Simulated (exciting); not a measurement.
Two BSE runs for the Ag L₃ edge of AgI, space group P2_1/m. Run A: exciting, all-electron LAPW+lo, LDA, exchange and screened direct term (singlet BSE), 3×3×2 shifted k points, 39 conduction bands, |G+q| up to 3 bohr⁻¹ (2 in the exchange term), full RPA screening with nempty = 72, Lorentzian half width 1.2 eV. Run B differs in one setting: k mesh, kernel cutoff, basis, band set, screening or width.

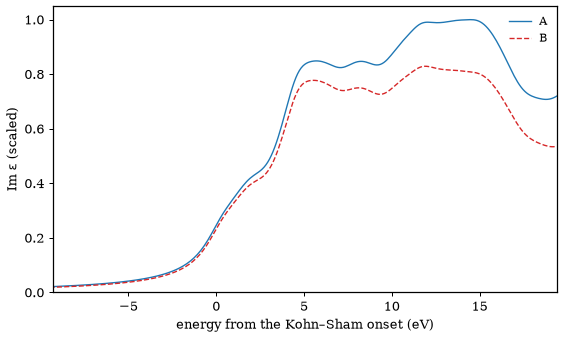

Energy from the Kohn–Sham onset, core level to the lowest empty state found on the meshes used; one zero for both, scaled to A's maximum.

Question: Which is the likeliest?

The added local orbitals (Ha) from 0.9 to none. The spectrum differs from run A by 16 % r.m.s. The highest maximum lies at 11.9 eV (0.83), against 14.5 eV (1.00). The linearised basis grows poor far above its energy parameter. Other settings could leave a like mark; this is the change that was made.

Measured cost of this study's runs, whether or not they are used above (exciting, LDA, LAPW, AgI, 4 atoms), all on 4 MPI ranks of Intel Xeon at 2.50GHz (Skylake/Cascade Lake), shared host:

| run | k-mesh | empty bands | runs | wall time |
| --- | --- | --- | --- | --- |
| SCF | 4×3×3 | – | 2 | 78 to 82 s each |
| core-level BSE | 3×3×2 | 39 | 2 | 16 to 17 min each |

Each time is that of one step. Some steps read the files of earlier runs, which need not all be listed here.

[Hosts, paths, dates, database ids (printed as entryN), source tags and the programs' standing remarks are cut or masked in the printed files.]
